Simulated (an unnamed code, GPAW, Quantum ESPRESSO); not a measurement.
## Monolayer T-NiO2: surface electronic structure

How far below the vacuum do the levels of monolayer T-NiO2 lie, and where along the normal do they sit?

Program: unnamed code, Quantum ESPRESSO 7.5 and GPAW 26.7.0. Level of theory: DFT, LDA+U, plane-wave PAW, default files, scalar-relativistic, in the first sound run; inputs show where later runs differ. Results are calculated unless marked as measured.

**1. Set-up**

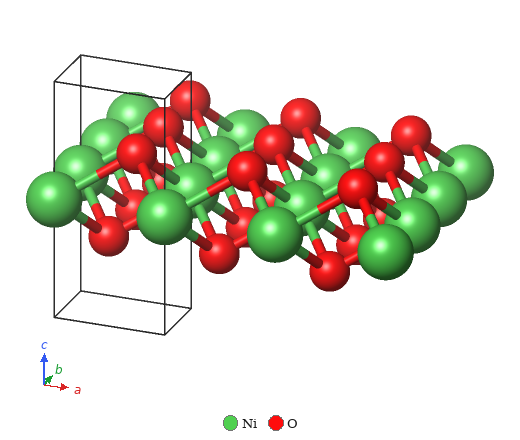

The starting structure, seen slightly off an axis (nickel green, oxygen red). 3×3×1 cells are drawn. Some periodic images of atoms are drawn too.

As a file:

```cif
data_structure
_symmetry_space_group_name_H-M 'P-3m1'
_symmetry_Int_Tables_number 164
_cell_length_a 2.7988
_cell_length_b 2.7988
_cell_length_c 4.6183
_cell_angle_alpha 90.000
_cell_angle_beta 90.000
_cell_angle_gamma 120.000
_cell_volume 31.33
loop_
_atom_site_label
_atom_site_type_symbol
_atom_site_symmetry_multiplicity
_atom_site_Wyckoff_symbol
_atom_site_fract_x
_atom_site_fract_y
_atom_site_fract_z
_atom_site_occupancy
Ni1 Ni 1 b 0.00000 0.00000 0.50000 1
O1 O 2 d 0.33333 0.66667 0.29396 1
```

**2. The crystal that the slab is cut from**

The crystal itself, as given and without relaxation, is the reference for what the surface changes.

input.yaml reads:

```yaml
crystal:
  lattice:
    - [2.798781865, 0.0, 0.0]
    - [-1.3993909325, 2.4238161948, 0.0]
    - [0.0, 0.0, 4.618273]
  atoms:
    - { symbol: Ni, position: [0.0, 0.0, 0.5], spin: 1.0 }
    - { symbol: O, position: [0.3333333333, 0.6666666667, 0.293961] }
    - { symbol: O, position: [0.6666666667, 0.3333333333, 0.706039] }
magnetization:
  spin_polarized: true
kpoints:
  mp_grid: { grid: [12, 12, 6] }
scf:
  occupations: { method: fermi_dirac, width: 0.02 }
  n_extra_bands: 12
hamiltonian:
  xc: lda
  pseudopotentials: { kind: paw }
  hubbard: [{ species: Ni, l: d, u_eff: 6.2 }]
output:
  forces: true
  stress: true
  efg: { contact_densities: true }
  dos:
    projected: true
    de: 0.05
    e_range: [-30, 12]
    nscf_kmesh: { grid: [18, 18, 10] }
```

Command:

```
$ dft run input.yaml --threads 4 --pin off --max-ram 12288MiB --backend cpu --events-out ev --progress --plain --runs-dir out
```

Numbers of over 12 decimals in the logs are rounded to 6 here.

Output:

```text
Ni: projections on atomic orbitals take those of the free atom [Ne] 3s2 3p6 3d8 4s2, of charge +0.00 (hamiltonian.pseudopotentials.projection_atoms); the dataset's partial waves leave at most 1.6e-6 of an orbital's norm unspanned inside its sphere
O: projections on atomic orbitals take those of the free atom [He] 2s2 2p4, of charge +0.00 (hamiltonian.pseudopotentials.projection_atoms); the dataset's partial waves leave at most 1.9e-8 of an orbital's norm unspanned inside its sphere
scf.n_extra_bands = 12 over 15 filled bands (N_el = 30.0): the run solves 27 bands
Engine: dft, x86_64-unknown-linux-gnu
Pseudopotentials: kind: paw
Pseudopotential: Ni, paw, valence charge 18, recommended cutoff 420 eV (normal), Ni.paw
Pseudopotential: O, paw, valence charge 6, recommended cutoff 420 eV (normal), O.paw
Functional definition: SPW92
  exchange = slater_x
  correlation = pw_c
Crystal: 3 atoms, lattice volume = 31.329 Å³
Basis set: ecut = 420 eV, 603 PW (Γ)
Bands: 27, of which v1, the nominal top of the filled ones, is band 15 counted from 1 (14 counted from 0)
Symmetry: 12 space group operations
Space group: P-3m1 (ITA 164), of the structure as read, at distance tolerance 3.2e-5 Å
Magnetic group: BNS 164.85 (UNI 1315), of the structure as read, at distance tolerance 3.2e-5 Å
k-points: 100 of 864
Non-local potential: Ni, projectors of the file, l = 0: 3, l = 1: 2, l = 2: 3, l = 3: 1
Non-local potential: O, projectors of the file, l = 0: 2, l = 1: 2, l = 2: 1
PAW form: soft (Blöchl's): semilocal exchange-correlation on the pseudo side does not see the compensation charge
PAW frozen core: Ni, regenerated for the run's functional, and the local potential with it (the file was generated under x = pbe(κ = 0.804, μ = 0.219515), c = pbe(β = 0.066725))
PAW frozen core: O, regenerated for the run's functional, and the local potential with it (the file was generated under x = pbe(κ = 0.804, μ = 0.219515), c = pbe(β = 0.066725))
PAW one-centre angular grid: Ni, 590 points (default); XC on 64 Gauss nodes
PAW one-centre angular grid: O, 110 points (default); XC on 64 Gauss nodes
Initial density: superposition of atomic densities (chi_scale 0.1, normalization cell, long waves kept (reshape's long-wave potential 0.19 eV rms))
Starting moments: Σ|m| = 1 μB on 1 of 3 sites
Initial wavefunctions: pseudopotential atomic-orbital guess
Functional: x = slater, c = lda
SCF iter   1: F=—  HF=-6882.981373 eV  |F-HF|=—  |Δ(HF+E_count)|=         —  Δρ=2.68e-1 (↑1.44e-1 ↓2.68e-1)  dr2=4.50e1  dr2_m=1.36e0  M=0.123 μB ∫|m|=0.189 μB  β_m=0.30  ethr=3.10e-3  ⟨swp⟩=5.4  Hψ=23473  notcnv=0  defer=189
preconditioner: auto → none  [metal: Δε(μ)=0.010 eV  Ē_g=23.612 eV  σ=0.020 eV  W_gap=0.13  n_scr=8 (ndim 8)  ℏωp=31.1 eV  f_vac=0.147  D(μ)=1.64/eV (n_scr^D=22)  sad-step TF]
SCF iter   2: F=—  HF=-6877.419599 eV  |F-HF|=—  |Δ(HF+E_count)|=    5.56e0  Δρ=9.11e-2 (↑9.11e-2 ↓5.84e-2)  dr2=1.69e0  dr2_m=4.52e-1  M=0.000 μB ∫|m|=0.501 μB  β_m=0.30  ethr=3.10e-3  ⟨swp⟩=3.4  Hψ=13773  notcnv=0  defer=729
SCF iter   3: F=—  HF=-6877.197547 eV  |F-HF|=—  |Δ(HF+E_count)|=   2.22e-1  Δρ=5.11e-2 (↑5.11e-2 ↓3.91e-2)  dr2=3.94e-1  dr2_m=2.40e-1  M=0.000 μB ∫|m|=0.478 μB  β_m=0.30  ethr=3.10e-3  ⟨swp⟩=2.8  Hψ=10568  notcnv=0  defer=848
SCF iter   4: F=—  HF=-6877.331773 eV  |F-HF|=—  |Δ(HF+E_count)|=   1.34e-1  Δρ=2.55e-2 (↑2.55e-2 ↓2.26e-2)  dr2=3.44e-2  dr2_m=1.26e-1  M=0.000 μB ∫|m|=0.464 μB  β_m=0.30  ethr=1.31e-3  ⟨swp⟩=3.0  Hψ=11144  notcnv=0  defer=901
SCF iter   5: F=—  HF=-6877.530045 eV  |F-HF|=—  |Δ(HF+E_count)|=   1.98e-1  Δρ=2.83e-2 (↑2.83e-2 ↓1.11e-2)  dr2=1.75e-1  dr2_m=7.05e-2  M=0.000 μB ∫|m|=0.447 μB  β_m=0.30  ethr=1.15e-4  ⟨swp⟩=2.0  Hψ=8304  notcnv=0  defer=929
SCF iter   6: F=—  HF=-6877.621517 eV  |F-HF|=—  |Δ(HF+E_count)|=   9.15e-2  Δρ=1.64e-2 (↑8.40e-3 ↓1.64e-2)  dr2=3.16e-2  dr2_m=3.85e-2  M=0.000 μB ∫|m|=0.433 μB  β_m=0.30  ethr=1.15e-4  ⟨swp⟩=3.1  Hψ=9690  notcnv=0  defer=914
Mixer restart at iter 6: flushing history
spin-set hold released at iteration 6 (site moments contracting): the magnetisation degrees of freedom join the quasi-Newton model from the next iteration; the mixer history was flushed
SCF iter   7: F=—  HF=-6877.676371 eV  |F-HF|=—  |Δ(HF+E_count)|=   5.49e-2  Δρ=2.24e-2 (↑2.24e-2 ↓8.68e-3)  dr2=1.91e-1  dr2_m=2.42e-2  M=0.000 μB ∫|m|=0.417 μB  β_m=0.33  ethr=1.05e-4  ⟨swp⟩=2.8  Hψ=9845  notcnv=0  defer=913
SCF iter   8: F=—  HF=-6877.705189 eV  |F-HF|=—  |Δ(HF+E_count)|=   2.88e-2  Δρ=2.03e-2 (↑8.77e-3 ↓2.03e-2)  dr2=1.82e-1  dr2_m=1.42e-2  M=0.000 μB ∫|m|=0.406 μB  β_m=0.09  ethr=1.05e-4  ⟨swp⟩=3.0  Hψ=10183  notcnv=0  defer=913
SCF iter   9: F=—  HF=-6877.698689 eV  |F-HF|=—  |Δ(HF+E_count)|=   6.50e-3  Δρ=6.00e-3 (↑4.91e-3 ↓6.00e-3)  dr2=5.15e-4  dr2_m=8.12e-3  M=0.000 μB ∫|m|=0.392 μB  β_m=0.49  ethr=1.05e-4  ⟨swp⟩=2.0  Hψ=8433  notcnv=0  defer=913
[...]
SCF iter  13: F=—  HF=-6877.717069 eV  |F-HF|=—  |Δ(HF+E_count)|=   2.61e-3  Δρ=4.85e-4 (↑3.77e-4 ↓4.85e-4)  dr2=6.85e-6  dr2_m=4.86e-5  M=0.000 μB ∫|m|=0.069 μB  β_m=0.64  ethr=3.66e-7  ⟨swp⟩=2.7  Hψ=9430  notcnv=0  defer=913
SCF iter  14: F=—  HF=-6877.717275 eV  |F-HF|=—  |Δ(HF+E_count)|=   2.07e-4  Δρ=1.67e-4 (↑1.43e-4 ↓1.67e-4)  dr2=3.87e-6  dr2_m=5.54e-6  M=0.000 μB ∫|m|=0.012 μB  β_m=0.82  ethr=2.28e-8  ⟨swp⟩=2.2  Hψ=9942  notcnv=0  defer=913
SCF iter  15: F=—  HF=-6877.717291 eV  |F-HF|=—  |Δ(HF+E_count)|=   1.60e-5  Δρ=6.38e-5 (↑6.38e-5 ↓5.86e-5)  dr2=1.25e-6  dr2_m=7.24e-7  M=0.000 μB ∫|m|=0.001 μB  β_m=0.91  ethr=1.29e-8  ⟨swp⟩=2.1  Hψ=6984  notcnv=0  defer=913
SCF iter  16: F=—  HF=-6877.717293 eV  |F-HF|=—  |Δ(HF+E_count)|=   1.61e-6  Δρ=2.88e-5 (↑2.65e-5 ↓2.88e-5)  dr2=4.44e-7  dr2_m=1.37e-7  M=0.000 μB ∫|m|=0.001 μB  β_m=0.91  ethr=4.18e-9  ⟨swp⟩=2.0  Hψ=6410  notcnv=0  defer=913
SCF iter  17: F=—  HF=-6877.717293 eV  |F-HF|=—  |Δ(HF+E_count)|=   2.16e-7  Δρ=2.35e-5 (↑2.35e-5 ↓1.83e-5)  dr2=3.42e-7  dr2_m=1.14e-8  M=0.000 μB ∫|m|=0.000 μB  β_m=0.89  ethr=1.48e-9  ⟨swp⟩=2.0  Hψ=6399  notcnv=0  defer=913
iter 18 did not close the SCF: its close was put off for a magnetic moment that had not settled (scf_convergence_deferred on its scf_iter line)
SCF iter  18: F=-6877.717293 eV  HF=-6877.717293 eV  |F-HF|=2.03e-8  |Δ(HF+E_count)|=   1.70e-8  Δρ=4.99e-6 (↑4.99e-6 ↓4.96e-6)  dr2=2.43e-8  dr2_m=1.11e-10  M=0.000 μB ∫|m|=0.000 μB  β_m=0.92  ethr=3.33e-10  ⟨swp⟩=9.0  Hψ=25820  notcnv=0
iter 19 did not close the SCF: its close was put off for a magnetic moment that had not settled (scf_convergence_deferred on its scf_iter line)
SCF iter  19: F=-6877.717293 eV  HF=-6877.717293 eV  |F-HF|=2.77e-9  |Δ(HF+E_count)|=   1.81e-9  Δρ=2.05e-6 (↑2.05e-6 ↓1.39e-6)  dr2=3.12e-9  dr2_m=4.09e-11  M=0.000 μB ∫|m|=0.000 μB  β_m=0.77  ethr=8.09e-11  ⟨swp⟩=2.0  Hψ=13672  notcnv=0
SCF iter  20: F=-6877.717293 eV  HF=-6877.717293 eV  |F-HF|=2.91e-11  |Δ(HF+E_count)|=  1.70e-10  Δρ=3.10e-7 (↑9.90e-8 ↓3.10e-7)  dr2=2.99e-11  dr2_m=5.02e-12  M=0.000 μB ∫|m|=0.000 μB  ethr=1.04e-11  ⟨swp⟩=1.1  Hψ=10821  notcnv=0
SCF 1 converged in 20 iterations: F = -6877.717293 eV  dr2 = 2.99e-11
  greatest PAW one-centre occupation: 1.001 electrons in one spin orbital (limit 2), on the Ni atom at site 0 (counted from 0), in its partial waves of l = 1
WARN: the starting moments were not kept: the SCF closed with an absolute magnetisation of 2.5e-5 μB, where they sum to 1 μB in size (1 site). That is at most 0.1 of that sum. Measured as dr2_m measures the in/out step, that magnetisation stands 5.6e-10 eV from none, at or under the dr2_threshold of 1.0e-7 eV: it is no larger than a step whose dr2_m would equal this threshold. The system may hold no moment; this SCF  [...]
NSCF: frozen V_eff on 330 k-points
SCF converged after 20 iterations
Magnetization: 0.0000 μB (15.0000 up, 15.0000 down)
Absolute magnetization: 0.0000 μB (∫|ρ↑−ρ↓|, with the PAW one-centre terms)
Spin contamination: 0.0000 ħ² per cell (⟨S²⟩ above its minimum at these occupations)
Per-site moments (μB) at R_I (Å): [(1.2017878801556984e-5, 0.773533), (-5.592715073501308e-6, 0.773533), (-5.592715073426419e-6, 0.773533)]
Free energy (F): -6877.717293 eV
Harris-Foulkes:  -6877.717293 eV  (|F-HF|=2.91e-11)
Internal energy: -6877.717293 eV  (E = F + TS)
E sigma→0 (E₀):  -6877.717293 eV
Fermi energy:    7.020405 eV
--- Per-component energies (eV) ---
  E_band       = -524.149992
  E_kinetic    = 621.707982
  E_local      = -6066.888084  (includes V_loc(G=0)·N_el)
  E_nonlocal   = 730.805147
  E_hartree    = 2541.569568
  E_xc         = -227.573472
  E_vxc        = -293.308194  (∫ρ·V_xc dr)
  E_hubbard    = 3.168969  (on-site DFT+U / exact-exchange correction)
  E_vhub       = -19.160683  (the Hubbard potential's part of the band-sum identity)
  E_paw        = -1846.805525  (= ΣΔE_a)
  E_vpaw       = -580.449645  (= ΣTr[D̂ρ^β])
  E_aug_tail   = 0.004732  (compensation charges beyond the density's cutoff)
  E_ewald      = -2634.334574
  E_core_change = 0.627963  (= ΣΔE_core)
  E_smearing   = -0.000000  (= −TS)
  E_closure    = 0.000000  (closes the sum)
  Σ components = -6877.717293   (vs F -6877.717293, Δ=0.00e0)
--- Forces (eV/Å), atoms counted from 1 ---
  atom   1  Ni     0.00000000     0.00000000     0.00000000
  atom   2  O     -0.00000000     0.00000000     0.67120732
  atom   3  O      0.00000000    -0.00000000    -0.67120732
  max |Σ_I F_I| component: 9.25e-18 eV/Å
--- Stress (GPa, compression-positive) ---
      -11.548985       0.000000      -0.000000
        0.000000     -11.548985       0.000000
        0.000000       0.000000      -8.067013
  P = ⅓ Tr σ = -10.3883 GPa (-103.883 kbar)
--- PAW observables at the nuclei: V_zz in 10²¹ V/m², potentials from the cell's mean, atoms counted from 1 ---
  atom   1  Ni V_zz =    -2.860754   η = 0.0000   by run symmetry: allowed
            electrostatic potential = -3564.149370 V   contact ρ = 129699.443336 e/Å³   contact ρ_s (e/Å³): all electrons +0.000006, valence +0.000043
  atom   2  O  V_zz =    -3.607101   η = 0.0000   by run symmetry: allowed
            electrostatic potential = -620.878015 V   contact ρ = 2128.987767 e/Å³   contact ρ_s (e/Å³): all electrons +0.000010, valence -0.000001
  atom   3  O  V_zz =    -3.607101   η = 0.0000   by run symmetry: allowed
            electrostatic potential = -620.878015 V   contact ρ = 2128.987767 e/Å³   contact ρ_s (e/Å³): all electrons +0.000010, valence -0.000001
--- Band table (eV; the first three rows and the last of 200) ---
  k-point 0 ↑: bands = [... 11 lower, 5.0509, 5.7934, 5.7934, 6.1201, 8.9651, 8.9651, 14.3785, 17.8043, ... 8 higher]
  k-point 1 ↑: bands = [... 11 lower, 5.0072, 5.7832, 5.7832, 5.9696, 8.9755, 8.9755, 14.7113, 17.7170, ... 8 higher]
  k-point 2 ↑: bands = [... 11 lower, 4.8709, 5.7188, 5.7649, 5.7649, 8.9972, 8.9972, 15.5511, 17.3409, ... 8 higher]
  k-point 99 ↓: bands = [... 11 lower, 3.0468, 3.8510, 4.7566, 4.7566, 8.4170, 8.4170, 20.1583, 21.4820, ... 8 higher]
Occupation matrices written to <dir>
```

The job ended after 19 s (4 threads of Intel Xeon Platinum 8259CL at 2.50GHz (Skylake/Cascade Lake), shared host; peak memory 0.75 GiB; 54 s of CPU time).

Numbers from this step:

```
free energy                                    : -6877.7173 eV
Fermi energy                                   : 7.020 eV
symmetry operations                            : 12
pressure                                       : -10.39 GPa
gap on the k-mesh                              : 1.345 eV
zero of energy                                 : valence-band maximum
share of occupied states in no projected shell : 0.005 of the occupied states in the window
```

Maxima picked by a test of local sharpness, so broad peaks and shoulders can be missing; peaks within 0.45 eV of a curve's cut are left out. Valence peaks, by row:

| photon energy (eV) | binding energy (eV) | height (% of the maximum within 13 eV) | main shell | its share (%) |
| --- | --- | --- | --- | --- |
| 21.2 | 4.076 | 65.06 | O 2p | 75.42 |
| 21.2 | 1.076 | 100 | O 2p | 95.29 |
| 40.8 | 16.68 | 19.44 | O 2s | 79.56 |
| 40.8 | 4.026 | 90.8 | Ni 3d | 51.13 |
| 40.8 | 1.226 | 100 | O 2p | 84.15 |
| 1487 | 16.68 | 113.1 | O 2s | 94.35 |
| 1487 | 4.526 | 100 | Ni 3d | 92.01 |
| 1487 | 4.026 | 96.67 | Ni 3d | 90.61 |
| 1487 | 1.526 | 46.69 | Ni 3d | 70.45 |
| 5415 | 16.68 | 366.4 | O 2s | 96.79 |
| 5415 | 4.526 | 100 | Ni 3d | 78.29 |
| 5415 | 2.526 | 58.18 | Ni 3d | 52.23 |
| 5415 | 1.626 | 54.65 | Ni 3d | 50.97 |

The spectra weight each projected shell by its atomic cross section (Dirac–Hartree–Slater) and angular factor, for linear light with the analyser at 54.7° from the polarisation. Broadening, on top of any smearing of the DOS itself: a Gaussian of 0.6 eV and a Lorentzian of 0.1 eV plus 0.03 times the binding energy (full widths), Fermi edge at 300 K. Curves are cut 10 eV under the photon energy, above any shell that the free atom's threshold puts out of reach, or at the lower edge of the window: 11.2 eV at 21.2 eV, 20.3 eV at 40.8 eV, 20.3 eV at 1486.7 eV and 20.3 eV at 5414.7 eV. Dipole terms alone, which is rough above 3 keV; no background, satellites or final-state effects.

How the area divides among the shells (%):

| shell | 21.2 eV | 40.8 eV | 1486.7 eV | 5414.7 eV |
| --- | --- | --- | --- | --- |
| Ni 4s | 0.0 | 0.1 | 1.7 | 7.9 |
| Ni 3d | 15.3 | 35.0 | 57.0 | 26.1 |
| O 2s | 0.0 | 5.9 | 35.2 | 62.8 |
| O 2p | 84.7 | 58.9 | 5.9 | 3.0 |

The starting moments died away, so the state found is non-magnetic.

[end of part 1 of 7]

[Logs are printed without paths, hosts, clocks, repeated set-up lines and the standing remarks that a program may print on its own settings, such as how far it seeks lower states.]

[Hosts, paths, dates, database ids (printed as entryN), source tags and the programs' standing remarks are cut or masked in the printed files.]

[Maps of the electrostatic potential energy from the unnamed code leave out the sawtooth potential of an applied field or a dipole correction, so their vacuum need not be flat; work functions include it.]
